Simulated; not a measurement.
# Br_P (+1) in a 54-atom cell of BP (F-43m)

Wanted: the geometry of Br_P at charge +1 in BP (F-43m), and the states that it brings. We take a cell of 54 host atoms with 1 P taken out and 1 Br put in.

Method: plane-wave PAW DFT, r2SCAN; relaxation and single points of a defect supercell at fixed charge in a uniform background.

## Step 1: The starting structure

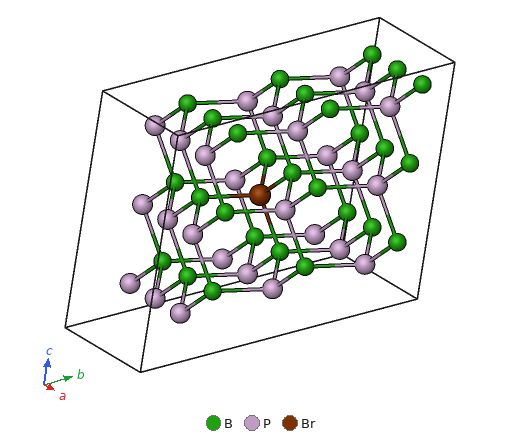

Start, viewed slightly off an axis; boron green, phosphorus pink, bromine brown.

The cell holds 54 atoms: 27 B, 26 P and 1 Br. Cell: a = 9.623 Å, b = 9.623 Å, c = 9.623 Å, α = 60.0°, β = 60.0°, γ = 60.0°. It derives from BP (space group F-43m). Nearest the centre at fractional (0.250, 0.583, 0.583): Br10 at 0.00 Å, B35 at 1.96 Å, B29 at 1.96 Å, B17 at 1.96 Å, B33 at 1.96 Å, P28 at 3.21 Å, P14 at 3.21 Å, P6 at 3.21 Å. The cell carries charge +1.

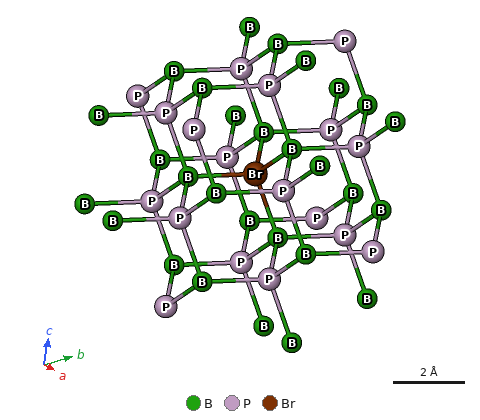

The atoms within 5 Å of the centre.

Known beforehand: the electronic dielectric constant, 9.31, and the static one, 9.42, computed on the host (DFPT, PBEsol, on the r2SCAN cell), and a cell off the functional's own equilibrium shifts the ionic part.

The cell's shortest repeat is 9.6 Å.

The total moment is held at 1 μB.

## Step 2: Geometry, r2SCAN

Random displacements of about 0.05 Å break the site symmetry at the start, so that the relaxation can reach a distorted minimum if there is one. Forces are taken on a 2×2×2 shifted mesh. The cell holds 1 electron fewer than the neutral one, with a uniform background that keeps it neutral on the whole. The electron count is odd, so at least one spin is unpaired; this run locks the moment at 1 μB.

Contents of qp1_M1.relax/input.yaml:

```yaml
crystal:
  lattice:
    - [0.0, 6.80455623, 6.80455623]
    - [6.80455623, 0.0, 6.80455623]
    - [6.80455623, 6.80455623, 0.0]
  atoms:
    - { symbol: B, position: [0.0, 0.0, 0.0] }
    - { symbol: P, position: [0.25, 0.25, 0.25] }
    - { symbol: B, position: [0.0, 0.0, 0.33333333] }
    - { symbol: P, position: [0.25, 0.25, 0.58333333] }
    - { symbol: B, position: [0.0, 0.0, 0.66666667] }
    - { symbol: P, position: [0.25, 0.25, 0.91666667] }
    - { symbol: B, position: [0.0, 0.33333333, 0.0] }
    - { symbol: P, position: [0.25, 0.58333333, 0.25] }
    - { symbol: B, position: [0.0, 0.33333333, 0.33333333] }
    - { symbol: Br, position: [0.25, 0.58333333, 0.58333333] }
    - { symbol: B, position: [0.0, 0.33333333, 0.66666667] }
    - { symbol: P, position: [0.25, 0.58333333, 0.91666667] }
    - { symbol: B, position: [0.0, 0.66666667, 0.0] }
    - { symbol: P, position: [0.25, 0.91666667, 0.25] }
    - { symbol: B, position: [0.0, 0.66666667, 0.33333333] }
    - { symbol: P, position: [0.25, 0.91666667, 0.58333333] }
    - { symbol: B, position: [0.0, 0.66666667, 0.66666667] }
    - { symbol: P, position: [0.25, 0.91666667, 0.91666667] }
    - { symbol: B, position: [0.33333333, 0.0, 0.0] }
    - { symbol: P, position: [0.58333333, 0.25, 0.25] }
    - { symbol: B, position: [0.33333333, 0.0, 0.33333333] }
    - { symbol: P, position: [0.58333333, 0.25, 0.58333333] }
    - { symbol: B, position: [0.33333333, 0.0, 0.66666667] }
    - { symbol: P, position: [0.58333333, 0.25, 0.91666667] }
    - { symbol: B, position: [0.33333333, 0.33333333, 0.0] }
    - { symbol: P, position: [0.58333333, 0.58333333, 0.25] }
    - { symbol: B, position: [0.33333333, 0.33333333, 0.33333333] }
    - { symbol: P, position: [0.58333333, 0.58333333, 0.58333333] }
    - { symbol: B, position: [0.33333333, 0.33333333, 0.66666667] }
    - { symbol: P, position: [0.58333333, 0.58333333, 0.91666667] }
    - { symbol: B, position: [0.33333333, 0.66666667, 0.0] }
    - { symbol: P, position: [0.58333333, 0.91666667, 0.25] }
    - { symbol: B, position: [0.33333333, 0.66666667, 0.33333333] }
    - { symbol: P, position: [0.58333333, 0.91666667, 0.58333333] }
    - { symbol: B, position: [0.33333333, 0.66666667, 0.66666667] }
    - { symbol: P, position: [0.58333333, 0.91666667, 0.91666667] }
    - { symbol: B, position: [0.66666667, 0.0, 0.0] }
    - { symbol: P, position: [0.91666667, 0.25, 0.25] }
    - { symbol: B, position: [0.66666667, 0.0, 0.33333333] }
    - { symbol: P, position: [0.91666667, 0.25, 0.58333333] }
    - { symbol: B, position: [0.66666667, 0.0, 0.66666667] }
    - { symbol: P, position: [0.91666667, 0.25, 0.91666667] }
    - { symbol: B, position: [0.66666667, 0.33333333, 0.0] }
    - { symbol: P, position: [0.91666667, 0.58333333, 0.25] }
    - { symbol: B, position: [0.66666667, 0.33333333, 0.33333333] }
    - { symbol: P, position: [0.91666667, 0.58333333, 0.58333333] }
    - { symbol: B, position: [0.66666667, 0.33333333, 0.66666667] }
    - { symbol: P, position: [0.91666667, 0.58333333, 0.91666667] }
    - { symbol: B, position: [0.66666667, 0.66666667, 0.0] }
    - { symbol: P, position: [0.91666667, 0.91666667, 0.25] }
    - { symbol: B, position: [0.66666667, 0.66666667, 0.33333333] }
    - { symbol: P, position: [0.91666667, 0.91666667, 0.58333333] }
    - { symbol: B, position: [0.66666667, 0.66666667, 0.66666667] }
    - { symbol: P, position: [0.91666667, 0.91666667, 0.91666667] }
  host:
    repeats: [3, 3, 3]
    atoms:
      - { symbol: B, position: [0.0, 0.0, 0.0] }
      - { symbol: P, position: [0.75, 0.75, 0.75] }
total_charge: 1
basis:
  ecutwfc: 500
  xc_grid: 2
hamiltonian:
  xc: r2scan
  pseudopotentials: { kind: paw, paw: { folder: soft_1 } }
kpoints:
  mp_grid: { grid: [2, 2, 2], shift: [0.5, 0.5, 0.5] }
magnetization:
  spin_polarized: true
  initial_magnetization: 1
  spin_locking: { lock_magnetization: hard }
scf:
  occupations: { method: fixed }
  max_iter: 100
output:
  forces: true
  charged_corrections:
    epsilon: 9.31
    static_epsilon: 9.42
    defect_position: [0.25, 0.583333, 0.583333]
relax:
  f_tol: 0.02
  max_steps: 80
  random_displacement: { amplitude: 0.05, seed: 2651 }
checkpoint:
  write: "../qp1_M1.relax.run"
  compress: false
  write_wavefunctions: true
  write_every: 100000
```

Run with:

```console
$ dft run input.yaml --threads 4 --pin off --max-ram 7536MiB --backend cpu --events-out ev --progress --plain --runs-dir out
```

Numbers of over 12 decimals in the logs are rounded to 6 here.

The log of the run:

```text
[... repeated set-up lines and file paths are left out, and long positions are rounded to six places ...]
Warning: This run holds its total moment fixed (magnetization.spin_locking.lock_magnetization: hard) and mixes its density by anderson or broyden (scf.mixing.algorithm, typed or taken by auto). [...]
Engine: dft, aarch64-unknown-linux-gnu
Pseudopotentials: kind: paw
Pseudopotential: B, paw, valence charge 3, recommended cutoff 500 eV (meta_gga), soft_1/B.paw
Pseudopotential: P, paw, valence charge 5, recommended cutoff 500 eV (meta_gga), soft_1/P.paw
Pseudopotential: Br, paw, valence charge 7, recommended cutoff 500 eV (meta_gga), soft_1/Br.paw
Functional definition: r2SCAN
  parameter k0 = 0.174
  parameter k1 = 0.065
  parameter a1 = 4.9479
  exchange = r2scan_x(k0 = k0, k1 = k1, a1 = a1)
  correlation = r2scan_c
Crystal: 54 atoms, lattice volume = 630.129 Å³
Basis set: ecut = 500 eV, 16049 PW (Γ), exchange–correlation on 144×144×144 points (8 copies of the dense FFT grid, shifted against one another)
Bands: 163, of which v1, the nominal top of the filled ones, is band 109 counted from 1 (108 counted from 0)
Symmetry: 1 space group operations
k-points: 4 of 8 (time reversal used)
Non-local potential: B, projectors of the file, l = 0: 2, l = 1: 2, l = 2: 1
Non-local potential: P, projectors of the file, l = 0: 2, l = 1: 2, l = 2: 1
Non-local potential: Br, projectors of the file, l = 0: 2, l = 1: 2, l = 2: 2
PAW form: soft (Blöchl's): semilocal exchange-correlation on the pseudo side does not see the compensation charge
PAW frozen core: B, regenerated for the run's functional (the file was generated under x = pbe(κ = 0.804, μ = 0.219515), c = pbe(β = 0.066725))
PAW frozen core: P, regenerated for the run's functional (the file was generated under x = pbe(κ = 0.804, μ = 0.219515), c = pbe(β = 0.066725))
PAW frozen core: Br, regenerated for the run's functional (the file was generated under x = pbe(κ = 0.804, μ = 0.219515), c = pbe(β = 0.066725))
PAW one-centre angular grid: B, 302 points (default); XC on 223 of its mesh's 2233 points in the sphere
PAW one-centre angular grid: P, 302 points (default); XC on 160 Gauss nodes
PAW one-centre angular grid: Br, 302 points (default); XC on 160 Gauss nodes
Initial density: superposition of atomic densities (chi_scale 0.1, normalization cell, long waves kept (reshape's long-wave potential 0.28 eV rms))
Starting moments: Σ|m| = 1 μB on 54 of 54 sites
Initial wavefunctions: pseudopotential atomic-orbital guess
Functional: x = r2scan, c = r2scan; τ floored in thin density (d = 2e-4 eV/Å³)
SCF iter   1: F=—  HF=-26804.292621 eV  |F-HF|=—  |Δ(HF+E_count)|=         —  Δρ=4.50e-2 (↑4.45e-2 ↓4.50e-2)  dr2=7.82e1  dr2_τ=1.47e0  dr2_m=1.77e-3  M=1.000 μB ∫|m|=1.000 μB  β_m=1.20  ethr=3.10e-3  ⟨swp⟩=5.8  Hψ=4659  notcnv=0  defer=398
preconditioner: auto → Resta (q_TF=auto, 2.284 Å⁻¹)  ε∞=4.4  [insulator: Δε(μ)=0.046 eV  Ē_g=11.754 eV  n_scr=136 (ndim 8)  ℏωp=21.8 eV  f_vac=0.000  ε∞_Penn≈4.4]
spin=Collinear: Resta preconditioning applied to the charge; magnetization (m = ρ↑ − ρ↓) channel mixes plain (no charge-response kernel on spin).
SCF iter   2: F=—  HF=-26792.703458 eV  |F-HF|=—  |Δ(HF+E_count)|=    1.16e1  Δρ=3.06e-2 (↑3.05e-2 ↓3.06e-2)  dr2=3.29e1  dr2_τ=5.24e-2  dr2_m=6.06e-4  M=1.000 μB ∫|m|=1.007 μB  β_m=1.20  ethr=3.10e-3  ⟨swp⟩=3.8  Hψ=2337  notcnv=0  defer=404  κ⁻¹=1.0e0(r=1)
SCF iter   3: F=—  HF=-26786.579433 eV  |F-HF|=—  |Δ(HF+E_count)|=    6.12e0  Δρ=1.10e-2 (↑1.10e-2 ↓1.09e-2)  dr2=2.94e0  dr2_τ=1.55e-2  dr2_m=3.53e-3  M=1.000 μB ∫|m|=1.046 μB  β_m=1.20  ethr=3.10e-3  ⟨swp⟩=5.0  Hψ=3211  notcnv=0  defer=409  κ⁻¹=4.1e-2(r=2)
SCF iter   4: F=—  HF=-26786.433987 eV  |F-HF|=—  |Δ(HF+E_count)|=   1.45e-1  Δρ=6.59e-3 (↑6.59e-3 ↓6.58e-3)  dr2=1.20e0  dr2_τ=4.87e-3  dr2_m=2.63e-4  M=1.000 μB ∫|m|=1.059 μB  β_m=1.20  ethr=1.35e-3  ⟨swp⟩=3.5  Hψ=1634  notcnv=0  defer=416  κ⁻¹=5.8e-3(r=3)
SCF iter   5: F=—  HF=-26786.386234 eV  |F-HF|=—  |Δ(HF+E_count)|=   4.78e-2  Δρ=1.79e-3 (↑1.79e-3 ↓1.57e-3)  dr2=1.88e-1  dr2_τ=1.60e-3  dr2_m=2.23e-3  M=1.000 μB ∫|m|=1.090 μB  β_m=1.20  ethr=5.55e-4  ⟨swp⟩=4.0  Hψ=2076  notcnv=0  defer=417  κ⁻¹=3.6e-4(r=4)
SCF iter   6: F=—  HF=-26786.361616 eV  |F-HF|=—  |Δ(HF+E_count)|=   2.46e-2  Δρ=1.02e-3 (↑1.02e-3 ↓9.80e-4)  dr2=2.67e-2  dr2_τ=2.26e-4  dr2_m=1.40e-4  M=1.000 μB ∫|m|=1.070 μB  β_m=1.20  ethr=8.68e-5  ⟨swp⟩=4.0  Hψ=1891  notcnv=0  defer=420  κ⁻¹=1.8e-4(r=5)
SCF iter   7: F=—  HF=-26786.365980 eV  |F-HF|=—  |Δ(HF+E_count)|=   4.36e-3  Δρ=3.99e-4 (↑3.93e-4 ↓3.99e-4)  dr2=2.01e-3  dr2_τ=6.70e-5  dr2_m=5.93e-5  M=1.000 μB ∫|m|=1.057 μB  β_m=1.20  ethr=1.23e-5  ⟨swp⟩=3.6  Hψ=1825  notcnv=0  defer=420  κ⁻¹=3.0e-5(r=6)
SCF iter   8: F=—  HF=-26786.366993 eV  |F-HF|=—  |Δ(HF+E_count)|=   1.01e-3  Δρ=2.56e-4 (↑2.56e-4 ↓2.42e-4)  dr2=9.25e-4  dr2_τ=1.74e-5  dr2_m=1.37e-5  M=1.000 μB ∫|m|=1.059 μB  β_m=1.20  ethr=9.27e-7  ⟨swp⟩=2.1  Hψ=2079  notcnv=0  defer=420  κ⁻¹=6.6e-6(r=7)
SCF iter   9: F=—  HF=-26786.367414 eV  |F-HF|=—  |Δ(HF+E_count)|=   4.21e-4  Δρ=8.81e-5 (↑8.37e-5 ↓8.81e-5)  dr2=9.24e-5  dr2_τ=1.51e-6  dr2_m=3.46e-6  M=1.000 μB ∫|m|=1.062 μB  β_m=1.20  ethr=4.26e-7  ⟨swp⟩=2.2  Hψ=1793  notcnv=0  defer=420  κ⁻¹=1.6e-6(r=8)
SCF iter  10: F=—  HF=-26786.367491 eV  |F-HF|=—  |Δ(HF+E_count)|=   7.74e-5  Δρ=1.92e-5 (↑1.92e-5 ↓1.85e-5)  dr2=4.82e-6  dr2_τ=1.94e-7  dr2_m=5.99e-7  M=1.000 μB ∫|m|=1.061 μB  β_m=1.20  ethr=4.61e-9  ⟨swp⟩=3.2  Hψ=4356  notcnv=0  κ⁻¹=4.0e-7(r=8)
SCF iter  11: F=-26786.367492 eV  HF=-26786.367493 eV  |F-HF|=1.91e-6  |Δ(HF+E_count)|=   2.24e-6  Δρ=9.70e-6 (↑9.70e-6 ↓9.28e-6)  dr2=2.16e-6  dr2_τ=7.30e-8  dr2_m=2.01e-8  M=1.000 μB ∫|m|=1.061 μB  ethr=2.22e-9  ⟨swp⟩=4.8  Hψ=3837  notcnv=0
SCF 1 converged in 11 iterations: F = -26786.367492 eV  dr2 = 2.16e-6
  greatest PAW one-centre occupation: 0.933 electrons in one spin orbital (limit 2), on the Br atom at site 9 (counted from 0), in its partial waves of l = 0
relax step   1: F+E_penalty+E_count = -26786.36749157 eV  Δ(F+E_penalty+E_count) = +0.000e0 eV  max|allowed force component| = 2.422e0 eV/Å  Δτ_max = 0.0000 Å  (11 SCF iters, dr2 threshold 1.00e-5 eV, accepted)
[... the SCF cycles and remarks between the steps are left out from here to the last step ...]
relax step   2: F+E_penalty+E_count = -26788.43753793 eV  Δ(F+E_penalty+E_count) = -2.070e0 eV  max|allowed force component| = 1.225e0 eV/Å  Δτ_max = 0.1431 Å  (8 SCF iters, dr2 threshold 1.00e-4 eV, accepted)
[...]
SCF iter   2: F=—  HF=-26789.088181 eV  |F-HF|=—  |Δ(HF+E_count)|=   1.90e-4  Δρ=2.38e-5 (↑2.37e-5 ↓2.38e-5)  dr2=1.90e-5  dr2_τ=2.68e-8  dr2_m=5.36e-8  M=1.000 μB ∫|m|=1.099 μB  β_m=1.20  ethr=1.81e-8  ⟨swp⟩=2.0  Hψ=2236  notcnv=0  defer=402  κ⁻¹=1.0e0(r=1)
SCF iter   3: F=—  HF=-26789.088179 eV  |F-HF|=—  |Δ(HF+E_count)|=   2.56e-6  Δρ=1.24e-5 (↑1.23e-5 ↓1.24e-5)  dr2=3.58e-6  dr2_τ=9.20e-9  dr2_m=1.55e-8  M=1.000 μB ∫|m|=1.099 μB  β_m=1.20  ethr=8.74e-9  ⟨swp⟩=2.0  Hψ=1783  notcnv=0  defer=402  κ⁻¹=2.5e-1(r=2)
SCF iter   4: F=—  HF=-26789.088179 eV  |F-HF|=—  |Δ(HF+E_count)|=   1.29e-7  Δρ=6.23e-6 (↑6.23e-6 ↓5.24e-6)  dr2=6.96e-7  dr2_τ=2.71e-9  dr2_m=1.40e-8  M=1.000 μB ∫|m|=1.099 μB  β_m=1.20  ethr=1.65e-9  ⟨swp⟩=2.5  Hψ=1798  notcnv=0  defer=402  κ⁻¹=6.7e-3(r=3)
SCF iter   5: F=—  HF=-26789.088179 eV  |F-HF|=—  |Δ(HF+E_count)|=   2.99e-8  Δρ=2.76e-6 (↑2.07e-6 ↓2.76e-6)  dr2=1.10e-7  dr2_τ=8.35e-10  dr2_m=6.25e-9  M=1.000 μB ∫|m|=1.099 μB  β_m=1.20  ethr=3.21e-10  ⟨swp⟩=2.5  Hψ=1798  notcnv=0  defer=402  κ⁻¹=1.9e-3(r=4)
SCF iter   6: F=—  HF=-26789.088179 eV  |F-HF|=—  |Δ(HF+E_count)|=   5.54e-8  Δρ=9.55e-7 (↑9.19e-7 ↓9.55e-7)  dr2=2.03e-8  dr2_τ=2.14e-10  dr2_m=1.15e-9  M=1.000 μB ∫|m|=1.099 μB  β_m=1.20  ethr=4.61e-11  ⟨swp⟩=4.5  Hψ=3715  notcnv=0  κ⁻¹=6.9e-4(r=5)
SCF iter   7: F=-26789.088179 eV  HF=-26789.088179 eV  |F-HF|=2.22e-10  |Δ(HF+E_count)|=   8.91e-9  Δρ=6.09e-7 (↑6.09e-7 ↓5.87e-7)  dr2=9.27e-9  dr2_τ=4.00e-11  dr2_m=4.59e-11  M=1.000 μB ∫|m|=1.099 μB  ethr=9.34e-12  ⟨swp⟩=3.5  Hψ=3076  notcnv=0
SCF 7 converged in 7 iterations: F = -26789.088179 eV  dr2 = 9.27e-9
relax step   7: F+E_penalty+E_count = -26789.08817882 eV  Δ(F+E_penalty+E_count) = -8.094e-5 eV  max|allowed force component| = 6.156e-3 eV/Å  Δτ_max = 0.0023 Å  (7 SCF iters, accepted)
NSCF: frozen V_eff on 4 k-points
the band table was solved once a step of the walk had ended and its energy, with any forces and stress, was formed, with the checks that follow a solve (8051 applications of the Hamiltonian). They found nothing against the state; [...]
iter 1 solved again at ethr=4.26e-12 eV; its pass at ethr=3.10e-3 eV (dr2=9.24e-9 eV) is discarded
SCF iter   1: F=—  HF=-26789.088179 eV  |F-HF|=—  |Δ(HF+E_count)|=         —  Δρ=6.09e-7 (↑6.09e-7 ↓5.87e-7)  dr2=9.26e-9  dr2_τ=4.00e-11  dr2_m=4.62e-11  M=1.000 μB ∫|m|=1.099 μB  β_m=1.20  ethr=4.26e-12  ⟨swp⟩=1.0  Hψ=3640  notcnv=0
SCF iter   2: F=-26789.088179 eV  HF=-26789.088179 eV  |F-HF|=5.46e-10  |Δ(HF+E_count)|=  7.46e-10  Δρ=4.48e-7 (↑4.48e-7 ↓4.44e-7)  dr2=5.15e-9  dr2_τ=2.17e-11  dr2_m=2.87e-12  M=1.000 μB ∫|m|=1.099 μB  ethr=4.26e-12  ⟨swp⟩=2.4  Hψ=2207  notcnv=0
SCF 8 converged in 2 iterations: F = -26789.088179 eV  dr2 = 5.15e-9
NSCF: frozen V_eff on 4 k-points
the band table was solved once a step of the walk had ended and its energy, with any forces and stress, was formed, with the checks that follow a solve (4878 applications of the Hamiltonian). They found nothing against the state; [...]
SCF converged after 2 iterations
Stability not checked: this state was not tested for a lower state beside it, because the mixer in use, unlike msr1, does not test its closes by its own steps (another_mixer; see scf.mixing.algorithm and scf.lower_state_search)
Magnetization: 1.0000 μB (109.0000 up, 108.0000 down)
Absolute magnetization: 1.1026 μB (∫|ρ↑−ρ↓|, with the PAW one-centre terms)
Spin contamination: 0.0053 ħ² per cell (⟨S²⟩ above its minimum at these occupations)
Per-site moments (μB) at R_I (Å): [(0.00111175, 0.808580), (0.0011972, 0.809761), (0.00487228, 0.808736), [... 51 left out ...]
Free energy (F): -26789.088179 eV
Harris-Foulkes:  -26789.088179 eV  (|F-HF|=5.46e-10)
Internal energy: -26789.088179 eV  (E = F + TS)
E sigma→0 (E₀):  -26789.088179 eV
Fermi energy:    10.500496 (↑ 10.548181, ↓ 8.994435) eV
--- Per-component energies (eV) ---
  E_band       = 513.387288
  E_kinetic    = 3311.036522
  E_local      = -1701.661375  (includes V_loc(G=0)·N_el)
  E_nonlocal   = 1071.383034
  E_hartree    = 477.369250
  E_xc         = -2847.509287
  E_vxc        = -2984.400693  (∫ρ·V_xc dr)
  E_paw        = -19202.557320  (= ΣΔE_a)
  E_vpaw       = -273.142426  (= ΣTr[D̂ρ^β])
  E_aug_tail   = 0.000006  (compensation charges beyond the density's cutoff)
  E_vtau       = 135.433671  (kinetic-family band-sum trace: ∫τ·v_τ [+ j·A + Jᵃ·Aᵃ] dr)
  E_ewald      = -7894.130977
  E_core_change = -3.018032  (= ΣΔE_core)
  E_smearing   = -0.000000  (= −TS)
  E_closure    = -0.000000  (closes the sum)
  E_deformation_potential = 16.299266  (in the stress; not in F)
  Σ components = -26789.088179   (vs F -26789.088179, Δ=0.00e0)
--- Forces (eV/Å), atoms counted from 1 ---
  atom   1  B     -0.00037093     0.00038200     0.00111724
  atom   2  P      0.00072945    -0.00006596     0.00126230
  [... 5 atoms left out ...]
  atom   8  P     -0.00157287     0.00008767     0.00028578
  [... 1 atom left out ...]
  atom  10  Br     0.00548489    -0.00370824    -0.00286001
  [... 3 atoms left out ...]
  atom  14  P     -0.00195898     0.00139846    -0.00019516
  [... 1 atom left out ...]
  atom  16  P      0.00043627     0.00237971     0.00086040
  atom  17  B     -0.00510482     0.00614160     0.00544440
  [... 4 atoms left out ...]
  atom  22  P      0.00236242    -0.00178744    -0.00009546
  [... 3 atoms left out ...]
  atom  26  P      0.00190398    -0.00044504    -0.00225340
  [... 2 atoms left out ...]
  atom  29  B     -0.00202790     0.00535769    -0.00403976
  [... 3 atoms left out ...]
  atom  33  B     -0.00303825    -0.00413493     0.00422301
  [... 1 atom left out ...]
  atom  35  B      0.00127824     0.00132930    -0.00052456
  [... 19 atoms left out ...]
  max |Σ_I F_I| component: 3.15e-3 eV/Å
--- Charged-cell corrections in eV (Makov–Payne, q = +1.000 e, ε = 9.420) ---
  F (periodic)     = -26789.088179  (uncorrected; the corrections below are reported, never added to it)
  E_corr1          = +0.257494  (monopole, q²α_M/2εL)
  F Makov-Payne    = -26788.830685  (F + E_corr1; no measured alignment; for a localised charge, not one spread in a band: unchecked)
  no potential alignment in this run, which stands beside a crystal: run the host's input off dft write-host-input, and read the two finished runs by dft place-levels (neither reads a slab, a wire or a sheet, whose cell leaves a vacuum)
--- Band table (eV; the first three rows and the last of 8) ---
  k-point 0 ↑: bands = ["-9.7362", "-6.6947", "-5.7669", "-5.2214", [... 155 left out ...] "15.5326", "15.8398", "15.8407", "16.6347"]
  k-point 1 ↑: bands = ["-9.7340", "-6.4187", "-6.0824", "-5.7233", [... 155 left out ...] "15.6725", "15.7279", "15.7892", "15.8784"]
  [... further k-points left out ...]
--- Relaxed structure (7 steps of the walk, 7 accepted, 0 SCFs on fresh bases) ---
  F+E_penalty+E_count = -26789.08817882 eV   max|allowed force component| = 6.156e-3 eV/Å
  atoms:
    - { symbol: B, position: [-0.000227, 0.000737, 0.000312] }
    - { symbol: P, position: [0.249900, 0.250699, 0.250268] }
    [... 5 atoms left out ...]
    - { symbol: P, position: [0.249505, 0.583417, 0.247753] }
    [... 1 atom left out ...]
    - { symbol: Br, position: [0.250425, 0.583964, 0.583545] }
    [... 3 atoms left out ...]
    - { symbol: P, position: [0.249328, 0.921133, 0.247726] }
    [... 1 atom left out ...]
    - { symbol: P, position: [0.248972, 0.920649, 0.582437] }
    - { symbol: B, position: [-0.035215, 0.679825, 0.679381] }
    [... 4 atoms left out ...]
    - { symbol: P, position: [0.587262, 0.248129, 0.582794] }
    [... 3 atoms left out ...]
    - { symbol: P, position: [0.587261, 0.583230, 0.247700] }
    [... 2 atoms left out ...]
    - { symbol: B, position: [0.345739, 0.299355, 0.679133] }
    [... 3 atoms left out ...]
    - { symbol: B, position: [0.345736, 0.679574, 0.298931] }
    [... 1 atom left out ...]
    - { symbol: B, position: [0.342539, 0.676367, 0.675913] }
    [... 19 atoms left out ...]
```

Run time: 7.8 min. Hardware: 4 threads of Arm Neoverse V1, shared host; peak memory 3.6 GiB; 31 min of CPU time.

(Continued in part 2 of 2.)

[Logs are printed without paths, hosts, clocks, repeated set-up lines and the standing remarks that a program may print on its own settings, such as how far it seeks lower states.]

[Hosts, paths, dates, database ids (printed as entryN), source tags and the programs' standing remarks are cut or masked in the printed files.]

[A defect's name tells the site on which it was built; relaxed atoms can leave that site.]

[For some hosts the program warned that the k-mesh of the response run may be too coarse for force constants and the static dielectric constant; such warnings are not shown here.]
